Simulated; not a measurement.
CuO: field-gradient calculation (part 1 of 2)

CuO (4 atoms in the cell), computed with DFT, PBE, plane-wave PAW, default files, scalar-relativistic, spin-polarised.

The structure derives from an entry of the Crystallography Open Database. It belongs to a series of runs on one base structure; here: denser k-mesh and wider smearing, since the run found no gap. Figures and captions count atoms from 1; the log counts them from 0 in places.

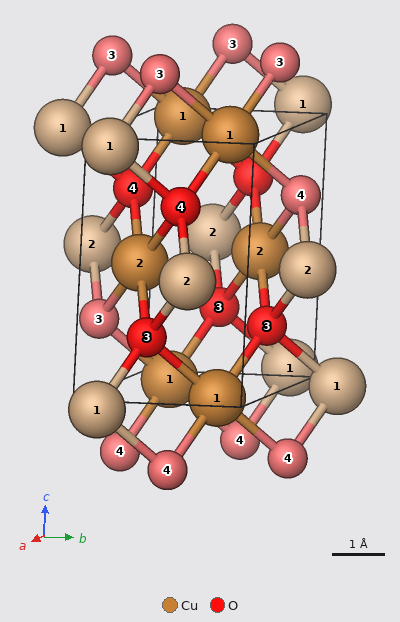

Fig. 1: The structure (ball-and-stick view of the cell 2 times as large as that of the calculation, set on its symmetry axes, seen slightly off an axis; neighbours outside the cell are drawn fainter; atoms are numbered from 1 in the order of the input).

Input
```yaml
crystal:
  lattice:
    - [2.34185, -1.7113, 0.0]
    - [2.34185, 1.7113, 0.0]
    - [-0.8500274268, 0.0, 5.0578693947]
  atoms:
    - { symbol: Cu, position: [0.0, 0.5, 0.0], spin: 1.0 }
    - { symbol: Cu, position: [0.5, 0.0, 0.5], spin: 1.0 }
    - { symbol: O, position: [0.5816, 0.4184, 0.25] }
    - { symbol: O, position: [0.4184, 0.5816, 0.75] }
magnetization:
  spin_polarized: true
kpoints:
  mp_grid: { grid: [17, 17, 9] }
scf:
  occupations: { method: fermi_dirac, width: 0.05 }
hamiltonian:
  xc: pbe
  pseudopotentials: { kind: paw }
output:
  forces: true
  stress: true
  populations: true
  efg:
    quadrupole_moments_barn: { Cu: -0.22, O: -0.02558 }
    contact_densities: true
  write_density: true
  write_potential: true
  elf: true
  volumetric_format: npy
```

Command:
```bash
dft run input.yaml --threads 4 --pin off --max-ram 8192MiB --backend cpu --events-out ev --progress --plain --runs-dir out
```

Output
```
Engine: dft, x86_64-unknown-linux-gnu
Pseudopotentials: kind: paw
Pseudopotential: Cu, paw, valence charge 19, recommended cutoff 420 eV (normal), Cu.paw
Pseudopotential: O, paw, valence charge 6, recommended cutoff 420 eV (normal), O.paw
Functional definition: PBE
  parameter kappa = 0.804
  parameter beta = 0.06672455060314922
  exchange = pbe_x(kappa = kappa, mu = beta*pi^2/3)
  correlation = pbe_c(beta = beta)
Crystal: 4 atoms, lattice volume = 40.540 Å³
Basis set: ecut = 420 eV, 787 PW (Γ), exchange–correlation on 40×40×72 points (8 copies of the dense FFT grid, shifted against one another)
Bands: 32, of which v1, the nominal top of the filled ones, is band 25 counted from 1 (24 counted from 0)
Symmetry: 4 space group operations
Space group: C2/c (ITA 15), of the structure as read, at distance tolerance 3.4e-5 Å
Magnetic group: BNS 15.85 (UNI 92), of the structure as read, at distance tolerance 3.4e-5 Å
k-points: 693 of 2601
Non-local potential: Cu, projectors of the file, l = 0: 3, l = 1: 2, l = 2: 3, l = 3: 1
Non-local potential: O, projectors of the file, l = 0: 2, l = 1: 2, l = 2: 1
PAW form: soft (Blöchl's): semilocal exchange-correlation on the pseudo side does not see the compensation charge
PAW one-centre angular grid: Cu, 590 points (default); XC on 64 Gauss nodes
PAW one-centre angular grid: O, 110 points (default); XC on 64 Gauss nodes
Initial density: superposition of atomic densities (chi_scale 0.1, normalization cell, long waves kept (reshape's long-wave potential 0.00 eV rms))
Starting moments: Σ|m| = 2 μB on 2 of 4 sites
Initial wavefunctions: pseudopotential atomic-orbital guess
Functional: x = pbe(κ = 0.804, μ = 0.2195149727645171), c = pbe(β = 0.06672455060314922)
iter 1 solved again at ethr=5.66e-4 eV; its pass at ethr=3.10e-3 eV (dr2=2.83e-1 eV) is discarded
SCF iter   1: F=—  HF=-14381.778387 eV  |F-HF|=—  |Δ(HF+E_count)|=         —  Δρ=8.44e-2 (↑8.34e-2 ↓8.44e-2)  dr2=2.85e-1  dr2_m=2.34e0  M=0.599 μB ∫|m|=0.647 μB  β_m=0.30  ethr=5.66e-4  ⟨swp⟩=1.1  Hψ=213296  notcnv=0
preconditioner: auto → Kerker (q_TF=auto, 2.825 Å⁻¹)  [metal: Δε(μ)=0.001 eV  Ē_g=13.352 eV  σ=0.050 eV  W_gap=0.01  n_scr=20 (ndim 8)  ℏωp=34.0 eV  f_vac=0.000  D(μ)=2.13/eV (n_scr^D=20)]
spin=Collinear: Kerker preconditioning applied to the charge; magnetization (m = ρ↑ − ρ↓) channel mixes plain (no charge-response kernel on spin).
SCF iter   2: F=—  HF=-14382.019469 eV  |F-HF|=—  |Δ(HF+E_count)|=   2.41e-1  Δρ=6.73e-2 (↑6.73e-2 ↓5.40e-2)  dr2=1.79e-1  dr2_m=1.21e0  M=0.585 μB ∫|m|=0.630 μB  β_m=0.30  ethr=5.66e-4  ⟨swp⟩=2.3  Hψ=60603  notcnv=0  defer=1
SCF iter   3: F=—  HF=-14382.169876 eV  |F-HF|=—  |Δ(HF+E_count)|=   1.50e-1  Δρ=5.11e-2 (↑5.11e-2 ↓4.00e-2)  dr2=1.07e-1  dr2_m=6.90e-1  M=0.538 μB ∫|m|=0.580 μB  β_m=0.30  ethr=3.58e-4  ⟨swp⟩=2.0  Hψ=59656  notcnv=0  defer=1141
SCF iter   4: F=—  HF=-14382.300781 eV  |F-HF|=—  |Δ(HF+E_count)|=   1.31e-1  Δρ=3.59e-2 (↑3.59e-2 ↓2.76e-2)  dr2=2.97e-2  dr2_m=3.73e-1  M=0.516 μB ∫|m|=0.555 μB  β_m=0.30  ethr=2.14e-4  ⟨swp⟩=2.1  Hψ=71456  notcnv=0  defer=1689
SCF iter   5: F=—  HF=-14382.315612 eV  |F-HF|=—  |Δ(HF+E_count)|=   1.48e-2  Δρ=2.63e-2 (↑2.63e-2 ↓2.42e-2)  dr2=3.98e-3  dr2_m=2.37e-1  M=0.464 μB ∫|m|=0.501 μB  β_m=0.30  ethr=5.93e-5  ⟨swp⟩=1.6  Hψ=56343  notcnv=0  defer=2143
SCF iter   6: F=—  HF=-14382.329676 eV  |F-HF|=—  |Δ(HF+E_count)|=   1.41e-2  Δρ=2.07e-2 (↑1.97e-2 ↓2.07e-2)  dr2=2.35e-4  dr2_m=1.52e-1  M=0.420 μB ∫|m|=0.455 μB  β_m=0.30  ethr=7.97e-6  ⟨swp⟩=2.0  Hψ=80461  notcnv=0  defer=2152
SCF iter   7: F=—  HF=-14382.338776 eV  |F-HF|=—  |Δ(HF+E_count)|=   9.10e-3  Δρ=1.75e-2 (↑1.51e-2 ↓1.75e-2)  dr2=1.63e-3  dr2_m=9.86e-2  M=0.382 μB ∫|m|=0.415 μB  β_m=0.30  ethr=4.69e-7  ⟨swp⟩=2.2  Hψ=71365  notcnv=0  defer=2152
SCF iter   8: F=—  HF=-14382.344175 eV  |F-HF|=—  |Δ(HF+E_count)|=   5.40e-3  Δρ=1.40e-2 (↑1.23e-2 ↓1.40e-2)  dr2=7.89e-4  dr2_m=6.42e-2  M=0.351 μB ∫|m|=0.381 μB  β_m=0.30  ethr=4.69e-7  ⟨swp⟩=2.2  Hψ=65509  notcnv=0  defer=2152
SCF iter   9: F=—  HF=-14382.348101 eV  |F-HF|=—  |Δ(HF+E_count)|=   3.93e-3  Δρ=1.15e-2 (↑1.01e-2 ↓1.15e-2)  dr2=5.72e-4  dr2_m=4.31e-2  M=0.322 μB ∫|m|=0.350 μB  β_m=0.30  ethr=4.69e-7  ⟨swp⟩=2.2  Hψ=65143  notcnv=0  defer=2155
SCF iter  10: F=—  HF=-14382.350649 eV  |F-HF|=—  |Δ(HF+E_count)|=   2.55e-3  Δρ=9.03e-3 (↑9.03e-3 ↓8.72e-3)  dr2=5.18e-5  dr2_m=2.93e-2  M=0.297 μB ∫|m|=0.323 μB  β_m=0.30  ethr=4.69e-7  ⟨swp⟩=2.0  Hψ=63606  notcnv=0  defer=2155
Mixer restart at iter 10: flushing history
spin-set hold released at iteration 10 (site moments contracting): the magnetisation degrees of freedom join the quasi-Newton model from the next iteration; the mixer history was flushed
SCF iter  11: F=—  HF=-14382.352589 eV  |F-HF|=—  |Δ(HF+E_count)|=   1.94e-3  Δρ=7.54e-3 (↑7.47e-3 ↓7.54e-3)  dr2=5.41e-6  dr2_m=2.09e-2  M=0.272 μB ∫|m|=0.297 μB  β_m=0.40  ethr=1.04e-7  ⟨swp⟩=2.0  Hψ=69402  notcnv=0  defer=2155
SCF iter  12: F=—  HF=-14382.357880 eV  |F-HF|=—  |Δ(HF+E_count)|=   5.29e-3  Δρ=4.32e-3 (↑4.32e-3 ↓2.87e-3)  dr2=9.03e-4  dr2_m=4.65e-3  M=0.179 μB ∫|m|=0.197 μB  β_m=0.56  ethr=1.08e-8  ⟨swp⟩=3.0  Hψ=104510  notcnv=0  defer=2155
SCF iter  13: F=—  HF=-14382.359822 eV  |F-HF|=—  |Δ(HF+E_count)|=   1.94e-3  Δρ=1.46e-3 (↑1.16e-3 ↓1.46e-3)  dr2=1.99e-4  dr2_m=5.74e-4  M=0.100 μB ∫|m|=0.111 μB  β_m=0.78  ethr=1.08e-8  ⟨swp⟩=3.1  Hψ=103626  notcnv=0  defer=2155
SCF iter  14: F=—  HF=-14382.360469 eV  |F-HF|=—  |Δ(HF+E_count)|=   6.47e-4  Δρ=9.68e-4 (↑9.68e-4 ↓7.64e-4)  dr2=3.83e-5  dr2_m=2.66e-4  M=0.060 μB ∫|m|=0.067 μB  β_m=0.89  ethr=1.08e-8  ⟨swp⟩=3.0  Hψ=97444  notcnv=0  defer=2155
SCF iter  15: F=—  HF=-14382.360826 eV  |F-HF|=—  |Δ(HF+E_count)|=   3.57e-4  Δρ=1.67e-4 (↑8.40e-5 ↓1.67e-4)  dr2=7.78e-6  dr2_m=3.94e-6  M=-0.002 μB ∫|m|=0.003 μB  β_m=0.90  ethr=1.08e-8  ⟨swp⟩=3.0  Hψ=98437  notcnv=0  defer=2159
SCF iter  16: F=—  HF=-14382.360820 eV  |F-HF|=—  |Δ(HF+E_count)|=   6.32e-6  Δρ=7.65e-5 (↑5.45e-5 ↓7.65e-5)  dr2=2.19e-6  dr2_m=7.12e-7  M=-0.002 μB ∫|m|=0.002 μB  β_m=0.84  ethr=1.08e-8  ⟨swp⟩=2.0  Hψ=77041  notcnv=0  defer=2246
SCF iter  17: F=—  HF=-14382.360819 eV  |F-HF|=—  |Δ(HF+E_count)|=   4.15e-7  Δρ=1.64e-5 (↑1.64e-5 ↓5.62e-6)  dr2=8.76e-8  dr2_m=1.83e-8  M=-0.000 μB ∫|m|=0.000 μB  β_m=0.92  ethr=2.00e-10  ⟨swp⟩=9.3  Hψ=294369  notcnv=0
SCF iter  18: F=—  HF=-14382.360819 eV  |F-HF|=—  |Δ(HF+E_count)|=   3.27e-8  Δρ=6.28e-6 (↑6.28e-6 ↓4.91e-6)  dr2=3.22e-8  dr2_m=4.46e-10  M=-0.000 μB ∫|m|=0.000 μB  β_m=0.96  ethr=1.75e-10  ⟨swp⟩=6.2  Hψ=225825  notcnv=0
SCF iter  19: F=-14382.360819 eV  HF=-14382.360819 eV  |F-HF|=3.64e-11  |Δ(HF+E_count)|=   5.02e-9  Δρ=1.02e-6 (↑1.02e-6 ↓8.63e-7)  dr2=8.19e-10  dr2_m=1.18e-11  M=0.000 μB ∫|m|=0.000 μB  ethr=6.44e-11  ⟨swp⟩=6.0  Hψ=213545  notcnv=0
SCF 1 converged in 19 iterations: F = -14382.360819 eV  dr2 = 8.19e-10
  greatest PAW one-centre occupation: 1.000 electrons in one spin orbital (limit 2), on the Cu atom at site 1 (counted from 0), in its partial waves of l = 0
```

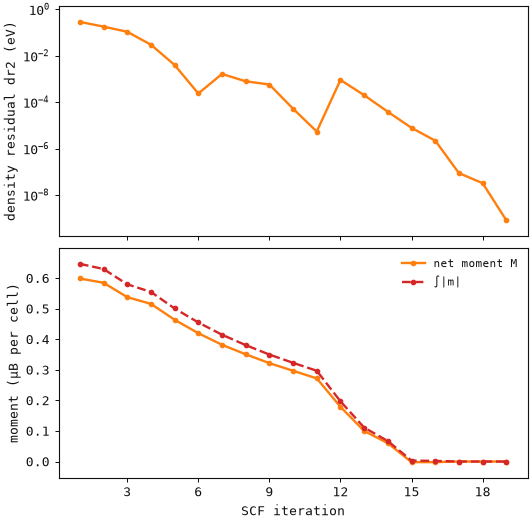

Fig. 2: Convergence of the self-consistent field: density residual dr2 and magnetic moment against the SCF iteration. The residual falls unevenly and jumps up by a factor of two or more 2 times on the way down. The net moment goes from 0.6 to 0.0 μB per cell, and ∫|m| falls to zero.

```
WARN: the starting moments were not kept: the SCF closed with an absolute magnetisation of 8.6e-6 μB, where they sum to 2 μB in size (2 sites). That is at most 0.1 of that sum. Measured as dr2_m measures the in/out step, that magnetisation stands 4.7e-11 eV from none, at or under the dr2_threshold of 1.0e-7 eV: it is no larger than a step whose dr2_m would equal this threshold. The system may hold no moment; this SCF shows only that its start led to no more than that. To try another start: raise the starting moments (crystal.atoms[].spin, magnetization.per_species, magnetization.initial_magnetization, or on a non-collinear deck that types none of these the spinor_matrix: blocks that start its atoms; where the total moment is fixed, keep their sum and leave initial_magnetization as it is; typed ones take the place of any that the run laid by itself, positive ones on a crystal's lanthanoids without a Hubbard term where scf.initial_density.shell_occupations: [] is typed) or, if the notice of its spin-set hold's release reads "site moments contracting" or "site moments show no strong build", lengthen the hold (scf.mixing.spin_hold: { on: { confirm: 4 } }). Each may lead to a state that holds a moment. A second SCF, from the converged charge density, with the starting moments and any scf.initial_density.shell_occupations laid on it anew, would have followed, and was not run: the deck does not ask for one (magnetization.retry_lost_moments is false, the default). To let it run, set magnetization.retry_lost_moments: true and run the deck again, where that key's refused combinations let it; where memory then withholds it, that run's warning says so.
SCF converged after 19 iterations
Magnetization: 0.0000 μB (25.0000 up, 25.0000 down)
Absolute magnetization: 0.0000 μB (∫|ρ↑−ρ↓|, with the PAW one-centre terms)
Spin contamination: 0.0000 ħ² per cell (⟨S²⟩ above its minimum at these occupations)
Per-site moments (μB) at R_I (Å): [(2.2775252173198126e-6, 0.8046942075175305), (2.2775252169672127e-6, 0.8046942075175305), (1.4892865166524797e-6, 0.8046942075175305), (1.4892865164835255e-6, 0.8046942075175305)]
Free energy (F): -14382.360819 eV
Harris-Foulkes:  -14382.360819 eV  (|F-HF|=3.64e-11)
Internal energy: -14382.342678 eV  (E = F + TS)
E sigma→0 (E₀):  -14382.351748 eV
Entropy (-TS):   -0.018141 eV (-4.535 meV/atom)
Fermi energy:    12.263912 eV
--- Per-component energies (eV) ---
  E_band       = -854.246856
  E_kinetic    = 943.184811
  E_local      = -9663.250252  (includes V_loc(G=0)·N_el)
  E_nonlocal   = 879.160308
  E_hartree    = 4186.622994
  E_xc         = -323.943425
  E_vxc        = -415.866216  (∫ρ·V_xc dr)
  E_paw        = -3639.794751  (= ΣΔE_a)
  E_vpaw       = -970.729757  (= ΣTr[D̂ρ^β])
  E_aug_tail   = 0.005569  (compensation charges beyond the density's cutoff)
  E_ewald      = -6764.327933
  E_smearing   = -0.018141  (= −TS)
  E_closure    = -0.000000  (closes the sum)
  Σ components = -14382.360819   (vs F -14382.360819, Δ=0.00e0)
--- Forces (eV/Å), atoms counted from 1 ---
  atom   1  Cu    -0.00000000     0.00000000     0.00000000
  atom   2  Cu     0.00000000    -0.00000000     0.00000000
  atom   3  O      0.00000000     0.26698313     0.00000000
  atom   4  O      0.00000000    -0.26698313    -0.00000000
  max |Σ_I F_I| component: 6.31e-30 eV/Å
--- Stress (GPa, compression-positive) ---
        5.444847      -0.000000      -1.116462
       -0.000000       6.948475       0.000000
       -1.116464       0.000000       4.811976
  P = ⅓ Tr σ = 5.7351 GPa (57.351 kbar)
```

The run behind this (4 atoms in its input) took 34 s of wall time on 4 threads of Intel Xeon Platinum 8488C (Sapphire Rapids), with a peak memory of 1.4 GiB. The host was shared, and the program was a development build.
